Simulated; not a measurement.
# Ge_Al in Al₂O₃: formation energy and charge states

Ge on an Al site (Ge_Al) in Al₂O₃ (R3̄c), in a supercell of 80 atoms. The total energies were computed with PBEsol. Formation energies are given with chemical potentials of the pure elements. For Al that is the Al-rich limit. Other conditions shift all charge states alike, by an amount that depends on the compounds of Ge too. Each straight piece belongs to one charge state, whose charge is the slope; dots mark the transition levels.

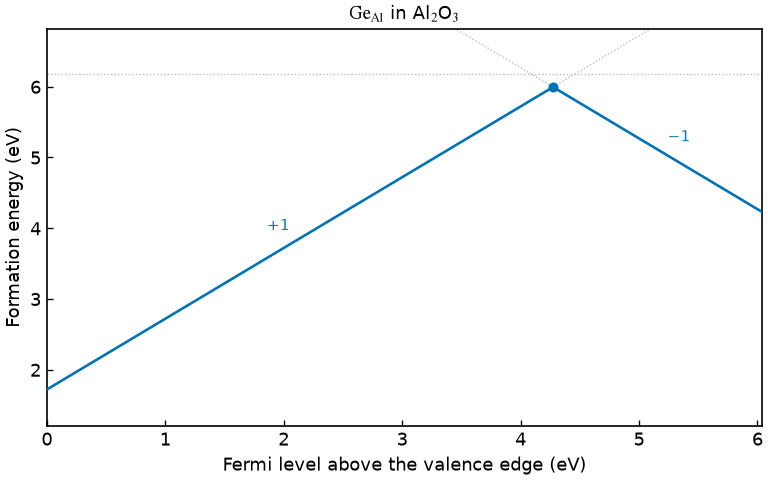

**Which charge state is the lowest with the Fermi level 3.6 eV above the valence edge, and what does the defect cost there?** +1, at 5.32 eV.

**Where is the level ε(+1/−1)?** 4.27 eV above the valence edge, which is 1.76 eV below the conduction edge.

**Does it act as a donor or an acceptor when the Fermi level is in the middle of the gap?** As a donor: it is positively charged.

Charge states from +1 to −1 were run. Charged states carry corrections for the periodic images and the potential's zero, of up to 0.37 eV. PBEsol gives a gap of 6.04 eV, probably less than the measured one, and it can misplace deep levels by an eV or more. Ge is taken from the pure element. If one of its compounds is more stable under these conditions, the defect costs more, by the same amount in every charge state.

Wall times in the study that this comes from, which may hold more runs than are used here, all on 4 threads of Arm Neoverse V1, shared host:

| run | level | formula | atoms | charge | k-mesh | cutoff | runs | wall time |
| --- | --- | --- | --- | --- | --- | --- | --- | --- |
| relaxation of atoms | PBEsol | Al31GeO48 | 80 | -1 | 1×1×1 | 420 eV | 1 | 76 s |
| relaxation of atoms | PBEsol, spin-polarised | Al31GeO48 | 80 | 0 | 1×1×1 | 420 eV | 1 | 1.9 min |
| relaxation of atoms | PBEsol | Al31GeO48 | 80 | +1 | 1×1×1 | 420 eV | 1 | 50 s |
| relaxation of atoms and bands | PBEsol | Al2O3 | 10 | 0 | 2×2×2 | 420 eV | 1 | 3 s |
| SCF, from a saved state | PBEsol | Al31GeO48 | 80 | -1 | 2×2×2 | 420 eV | 1 | 81 s |
| SCF, from a saved state | PBEsol, spin-polarised | Al31GeO48 | 80 | 0 | 2×2×2 | 420 eV | 2 | 2.5 min each |
| SCF and fields at the nuclei, from a saved state | PBEsol, spin-polarised | Al31GeO48 | 80 | 0 | 2×2×2 | 420 eV | 1 | 2.8 min |
| SCF, from a saved state | PBEsol | Al31GeO48 | 80 | +1 | 2×2×2 | 420 eV | 1 | 88 s |
| SCF and bands | PBEsol | Al2O3 | 10 | 0 | 4×4×4 | 420 eV | 1 | 3.1 s |
| place-levels (post-processing) | PBEsol | Al31GeO48 | 80 | 0 | – | – | 1 | 0.36 s |

Each time is that of one step. Some steps read the files of earlier runs, which need not all be listed here.
